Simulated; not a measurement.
# CaH₂O₂: electron bands

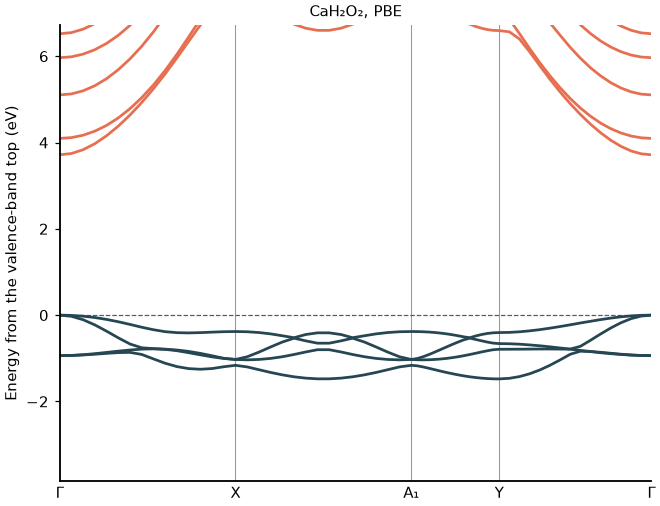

A single layer of CaH₂O₂ with a hexagonal cell, 4.2 Å from its lowest to its highest nuclei, a = 3.631 Å in the plane. The bands below were taken from a PBE calculation by the program (a plane-wave cutoff of 420 eV and 8 × 8 × 1 k-points). Zero is the top of the valence band.

Both band edges lie at Γ on this path. The smallest gap on the path, 3.71 eV, is a vertical one to within 0.01 eV. The uppermost set of filled bands, four in number, spans 1.5 eV on these lines. Gaps from PBE tend to fall short of measured ones, often by a third or more.

Run time: 2.1 s on 4 threads of Intel Xeon 6975P-C (Granite Rapids), shared host (SCF and bands, PBE, CaH2O2, 5 atoms, k-mesh 8×8×1, cutoff 420 eV).
